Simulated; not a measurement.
## Run report: SrAlGeH, single-point calculation

SrAlGeH (P3m1, 4 atoms in the cell), computed with DFT, r2SCAN, PAW with the program's default frozen-core files, scalar-relativistic; levels at fixed fractional wave vectors of a strained or displaced cell, no spin polarisation.

The structure derives from a Materials Project entry. It belongs to a series of runs on one base structure; here: film at in-plane strain +0.02.

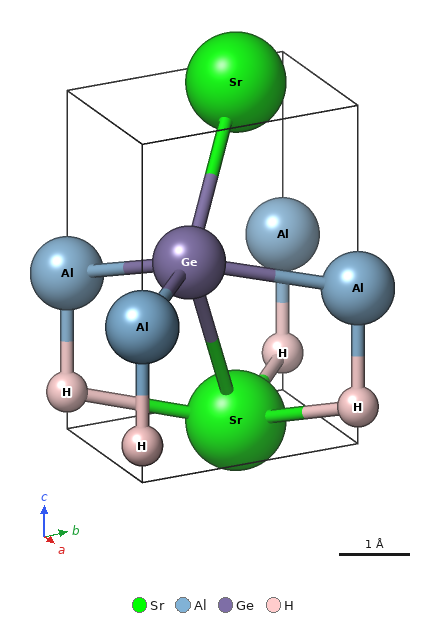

The structure (ball-and-stick view of the cell of the calculation, seen slightly off an axis).

## The input
```yaml
crystal:
  lattice:
    - [4.32477285117, 0.0, 0.0]
    - [-2.16238642558, 3.74536315471, 0.0]
    - [0.0, 0.0, 4.92931405152]
  atoms:
    - { symbol: Sr, position: [0.333333333333, 0.666666666667, 0.001114344563] }
    - { symbol: Al, position: [0.0, 0.0, 0.459498441731] }
    - { symbol: Ge, position: [0.666666666667, 0.333333333333, 0.559191118517] }
    - { symbol: H, position: [0.0, 0.0, 0.109394095188] }
kpoints:
  mp_grid: { grid: [6, 6, 6] }
scf:
  occupations: { method: fixed }
  convergence: { dr2_threshold: 1.0e-10 }
hamiltonian:
  xc: r2scan
  pseudopotentials: { kind: paw }
output:
  forces: true
  stress: true
  eigenstates:
    kpoints:
      - [0.0, 0.0, 0.0]
      - [0.5, -0.5, 0.0]
      - [0.0, 0.5, 0.0]
      - [0.5, 0.0, 0.0]
      - [0.0, 0.0, 0.5]
      - [-0.5, 0.0, -0.5]
      - [-0.5, 0.5, 0.5]
      - [0.0, -0.5, 0.5]
  eigenvalues: true
```

Machine: 1 thread of Intel Xeon @ 2.90GHz (Ice Lake), 64 GiB of memory available, shared host.

Launched with:
```bash
dft run input.yaml --threads 1 --pin off --max-ram 3072MiB --backend cpu --events-out ev --progress --plain --runs-dir out
```

## Log
```
Engine: dft, x86_64-unknown-linux-gnu
Pseudopotentials: kind: paw
Pseudopotential: Sr, paw, valence charge 10, recommended cutoff 500 eV (meta_gga), Sr.paw
Pseudopotential: Al, paw, valence charge 3, recommended cutoff 500 eV (meta_gga), Al.paw
Pseudopotential: Ge, paw, valence charge 14, recommended cutoff 500 eV (meta_gga), Ge.paw
Pseudopotential: H, paw, valence charge 1, recommended cutoff 500 eV (meta_gga), H.paw
Functional definition: r2SCAN
  parameter k0 = 0.174
  parameter k1 = 0.065
  parameter a1 = 4.9479
  exchange = r2scan_x(k0 = k0, k1 = k1, a1 = a1)
  correlation = r2scan_c
Crystal: 4 atoms, lattice volume = 79.844 Å³
Basis set: ecut = 500 eV, 2015 PW (Γ), exchange–correlation on 128×128×144 points (64 copies of the dense FFT grid, shifted against one another)
Bands: 18, of which v1, the nominal top of the filled ones, is band 14 counted from 1 (13 counted from 0)
Symmetry: 6 space group operations
Space group: P3m1 (ITA 156), of the structure as read, at distance tolerance 4.3e-5 Å
k-points: 34 of 216 (time reversal used)
Non-local potential: Sr, projectors of the file, l = 0: 3, l = 1: 2, l = 2: 2
Non-local potential: Al, projectors of the file, l = 0: 2, l = 1: 2, l = 2: 1
Non-local potential: Ge, projectors of the file, l = 0: 2, l = 1: 2, l = 2: 3, l = 3: 1
Non-local potential: H, projectors of the file, l = 0: 2, l = 1: 1
PAW form: soft (Blöchl's): semilocal exchange-correlation on the pseudo side does not see the compensation charge
PAW frozen core: Sr, regenerated for the run's functional (the file was generated under x = pbe(κ = 0.804, μ = 0.2195149727645171), c = pbe(β = 0.06672455060314922))
PAW frozen core: Al, regenerated for the run's functional (the file was generated under x = pbe(κ = 0.804, μ = 0.2195149727645171), c = pbe(β = 0.06672455060314922))
PAW frozen core: Ge, regenerated for the run's functional (the file was generated under x = pbe(κ = 0.804, μ = 0.2195149727645171), c = pbe(β = 0.06672455060314922))
PAW one-centre angular grid: Sr, 302 points (default); XC on 160 Gauss nodes
PAW one-centre angular grid: Al, 302 points (default); XC on 160 Gauss nodes
PAW one-centre angular grid: Ge, 590 points (default); XC on 160 Gauss nodes
PAW one-centre angular grid: H, 302 points (default); XC on 160 Gauss nodes
Initial density: superposition of atomic densities (neutral atoms: chi_scale 0, normalization atom), corrected by the library's trained network
Initial wavefunctions: pseudopotential atomic-orbital guess
Functional: x = r2scan, c = r2scan; τ floored in thin density (d = 2e-4 eV/Å³)
SCF iter   1: F=—  HF=-8416.749292 eV  |F-HF|=—  |Δ(HF+E_count)|=         —  Δρ=4.97e-3  dr2=2.80e-2  dr2_τ=1.40e-2  ethr=1.77e-3  ⟨swp⟩=5.2  Hψ=2970  notcnv=0  defer=31
preconditioner: auto → Resta (q_TF=auto, 2.291 Å⁻¹)  ε∞=4.0  [insulator: Δε(μ)=0.937 eV  Ē_g=7.548 eV  n_scr=20 (ndim 8)  ℏωp=13.1 eV  f_vac=0.000  ε∞_Penn≈4.0]
SCF iter   2: F=—  HF=-8416.800317 eV  |F-HF|=—  |Δ(HF+E_count)|=   5.10e-2  Δρ=2.74e-3  dr2=7.55e-3  dr2_τ=1.60e-4  ethr=9.99e-5  ⟨swp⟩=3.0  Hψ=1453  notcnv=0  defer=63
SCF iter   3: F=—  HF=-8416.799791 eV  |F-HF|=—  |Δ(HF+E_count)|=   5.25e-4  Δρ=1.30e-3  dr2=1.54e-3  dr2_τ=6.23e-5  ethr=2.70e-5  ⟨swp⟩=3.9  Hψ=1149  notcnv=0  defer=64
SCF iter   4: F=—  HF=-8416.799834 eV  |F-HF|=—  |Δ(HF+E_count)|=   4.27e-5  Δρ=2.98e-4  dr2=6.85e-5  dr2_τ=2.39e-6  ethr=5.51e-6  ⟨swp⟩=3.1  Hψ=958  notcnv=0  defer=65
SCF iter   5: F=—  HF=-8416.799861 eV  |F-HF|=—  |Δ(HF+E_count)|=   2.64e-5  Δρ=7.72e-5  dr2=5.01e-6  dr2_τ=3.35e-7  ethr=2.45e-7  ⟨swp⟩=2.2  Hψ=1019  notcnv=0  defer=64
SCF iter   6: F=—  HF=-8416.799863 eV  |F-HF|=—  |Δ(HF+E_count)|=   2.12e-6  Δρ=1.56e-5  dr2=1.83e-7  dr2_τ=1.61e-8  ethr=1.79e-8  ⟨swp⟩=2.8  Hψ=1052  notcnv=0  defer=34
SCF iter   7: F=—  HF=-8416.799862 eV  |F-HF|=—  |Δ(HF+E_count)|=   4.61e-7  Δρ=2.86e-6  dr2=9.35e-9  dr2_τ=6.13e-10  ethr=6.52e-10  ⟨swp⟩=2.0  Hψ=1054  notcnv=0  defer=15
SCF iter   8: F=—  HF=-8416.799862 eV  |F-HF|=—  |Δ(HF+E_count)|=   6.36e-9  Δρ=7.27e-7  dr2=4.56e-10  dr2_τ=1.86e-11  ethr=3.34e-11  ⟨swp⟩=2.0  Hψ=836  notcnv=0  defer=15
SCF iter   9: F=-8416.799862 eV  HF=-8416.799862 eV  |F-HF|=5.46e-12  |Δ(HF+E_count)|=  3.02e-10  Δρ=1.20e-7  dr2=1.30e-11  dr2_τ=5.46e-13  ethr=1.00e-12  ⟨swp⟩=9.2  Hψ=3860  notcnv=0
SCF 1 converged in 9 iterations: F = -8416.799862 eV  dr2 = 1.30e-11
  greatest PAW one-centre occupation: 0.998 electrons in one spin orbital (limit 2), on the Ge atom at site 2 (counted from 0), in its partial waves of l = 2
```

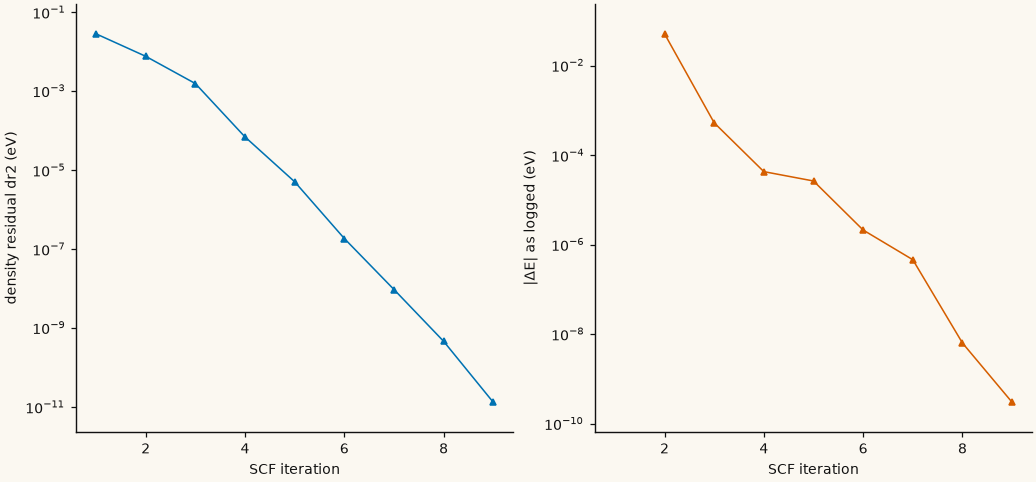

Convergence of the self-consistent field: density residual dr2 and size of the energy change against the SCF iteration. The residual falls at every step.

```
NSCF: frozen V_eff on 8 k-points
SCF converged after 9 iterations
Free energy (F): -8416.799862 eV
Harris-Foulkes:  -8416.799862 eV  (|F-HF|=5.46e-12)
Internal energy: -8416.799862 eV  (E = F + TS)
E sigma→0 (E₀):  -8416.799862 eV
Fermi energy:    7.189716 eV
--- Per-component energies (eV) ---
  E_band       = -259.383229
  E_kinetic    = 393.180059
  E_local      = -3333.619560  (includes V_loc(G=0)·N_el)
  E_nonlocal   = 631.795093
  E_hartree    = 1347.811451
  E_xc         = -278.773651
  E_vxc        = -289.329660  (∫ρ·V_xc dr)
  E_paw        = -5223.584559  (= ΣΔE_a)
  E_vpaw       = -371.864333  (= ΣTr[D̂ρ^β])
  E_aug_tail   = -0.000418  (compensation charges beyond the density's cutoff)
  E_vtau       = 14.832672  (kinetic-family band-sum trace: ∫τ·v_τ [+ j·A + Jᵃ·Aᵃ] dr)
  E_ewald      = -1952.316366
  E_core_change = -1.291910  (= ΣΔE_core)
  E_smearing   = -0.000000  (= −TS)
  E_closure    = 0.000000  (closes the sum)
  Σ components = -8416.799862   (vs F -8416.799862, Δ=0.00e0)
--- Forces (eV/Å), atoms counted from 1 ---
  atom   1  Sr     0.00000000     0.00000000     0.00092947
  atom   2  Al     0.00000000    -0.00000000     0.00030024
  atom   3  Ge    -0.00000000     0.00000000    -0.00189416
  atom   4  H     -0.00000000    -0.00000000     0.00050736
  max |Σ_I F_I| component: 1.57e-4 eV/Å
--- Stress (GPa, compression-positive) ---
       -3.053864      -0.000000      -0.000000
       -0.000000      -3.053864      -0.000000
       -0.000000      -0.000000      -0.001270
  P = ⅓ Tr σ = -2.0363 GPa (-20.363 kbar)
--- Band table (eV; the first three rows and the last of 34) ---
  k-point 0: bands = ["-29.3064", "-16.7720", "-16.7720", "-16.7210", "-16.7210", "-16.7145", "-10.7835", "-10.6317", "-10.6317", "-2.8801", "2.4078", "5.9812", "6.5840", "6.5840", "8.7158", "10.5704", "10.5704", "12.0698"]
  k-point 1: bands = ["-29.3062", "-16.7720", "-16.7720", "-16.7211", "-16.7211", "-16.7144", "-10.7984", "-10.6309", "-10.6309", "-2.7566", "2.0456", "6.2763", "6.6682", "6.6682", "8.8798", "10.0817", "10.0817", "11.6346"]
  k-point 2: bands = ["-29.3058", "-16.7719", "-16.7719", "-16.7212", "-16.7212", "-16.7142", "-10.8277", "-10.6293", "-10.6293", "-2.4746", "1.3830", "6.8504", "6.8609", "6.8609", "9.0501", "9.5443", "9.5443", "10.7795"]
  k-point 33: bands = ["-29.2949", "-16.7706", "-16.7697", "-16.7226", "-16.7217", "-16.7113", "-10.7802", "-10.7651", "-10.7377", "-0.8779", "0.9299", "3.2576", "4.2742", "6.0168", "9.9235", "11.5499", "12.5141", "12.7809"]
```

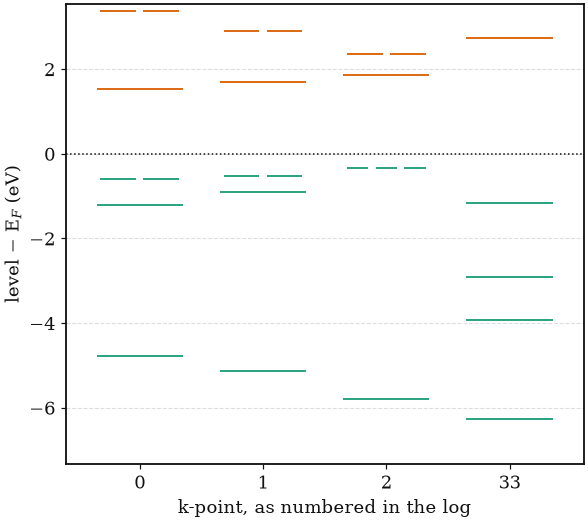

Kohn–Sham levels near the Fermi level (dotted) at the few k-points that the log prints; levels within 0.02 eV of each other stand side by side. Among these points the highest filled and lowest empty levels are 1.85 eV apart; the gap on the full mesh, 0.93 eV, has an edge at a point that isn't printed.

## Results in brief

- outcome: converged
- space group (tolerance 0.01 Å): P3m1 (156)
- electrons treated: 28
- free energy: −8416.7999 eV
- Fermi energy: 7.190 eV
- gap on the k-point mesh: 0.93 eV
- pressure: −2.04 GPa
- largest force (length of the vector): 0.002 eV/Å
- wall time: 15 s
- peak memory: 0.52 GiB
